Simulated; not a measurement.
This input was run:

```
crystal:
  lattice:
    - [2.17450327, 1.25545235, 4.21770077]
    - [-2.17450327, 1.25545235, 4.21770077]
    - [0.0, -2.5109047, 4.21770077]
  atoms:
    - { symbol: Fe, position: [0.0, 0.0, 0.0] }
    - { symbol: Fe, position: [0.5, 0.5, 0.5] }
    - { symbol: C, position: [0.25, 0.25, 0.25] }
    - { symbol: C, position: [0.75, 0.75, 0.75] }
    - { symbol: O, position: [0.5392, 0.9608, 0.25] }
    - { symbol: O, position: [0.25, 0.5392, 0.9608] }
    - { symbol: O, position: [0.9608, 0.25, 0.5392] }
    - { symbol: O, position: [0.4608, 0.0392, 0.75] }
    - { symbol: O, position: [0.75, 0.4608, 0.0392] }
    - { symbol: O, position: [0.0392, 0.75, 0.4608] }
  symmetry: { tolerance: 0.0003 }
kpoints:
  mp_grid: { grid: [7, 7, 7], shift: [0, 0, 0] }
  band_path:
    path:
      - [0.0, 0.0, 0.0]
      - [0.5, 0.5, 0.5]
      - [0.77426471, 0.22573529, 0.5]
      - [0.5, -0.22573529, 0.22573529]
      - [0.5, 0.0, 0.0]
      - [0.0, 0.0, 0.0]
      - [0.36286765, -0.36286765, 0.0]
      - [0.63713235, 0.0, 0.36286765]
      - [0.5, 0.0, 0.5]
      - [0.0, 0.0, 0.0]
    npoints: 6
magnetization:
  spin_polarized: false
scf:
  occupations: { method: fermi_dirac }
  lower_state_search: "off"
  max_iter: 200
hamiltonian:
  pseudopotentials: { kind: paw }
  xc: pbe
  hubbard:
    projectors: all-electron-ortho-atomic
    sites: [{ species: Fe, l: d, u_eff: 6.41 }]
basis:
  ecutwfc: 420
  fft_grid_basis: typed
output:
  forces: true
  stress: true
  eigenvalues: true
  bader: true
  populations: true
  elf: true
  write_potential: true
  volumetric_format: npy
  dos:
    e_range: [-12, 8]
    de: 0.05
    projected: { site_lists: { C: [C], Fe: [Fe], O: [O] } }
checkpoint:
  read: saved_state
```

What does the calculation give for the electronic structure?

There is a gap; over the k points computed it is 3.39 eV. By projected weight, the top eV of the valence band is Fe 3d (60 %) and O 2p (40 %); the bottom eV of the conduction band is C 2p (40 %), O 2p (30 %) and Fe 3d (25 %). Over the range shown, the centre of the Fe 3d weight lies 1.6 eV below the Fermi level, and about 65 % of the shell is filled.

The cell is at 64 GPa in this functional.

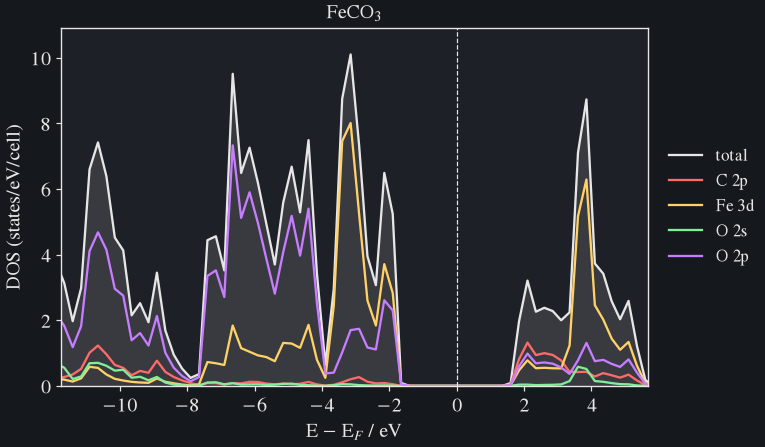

Density of states. Energies are counted from the Fermi level. The partial curves are projected on Löwdin-orthogonalised atomic shells.

The calculation behind this (10 atoms in its input) took 97 s (wall time) on one thread (processor not recorded). The program was a development build.
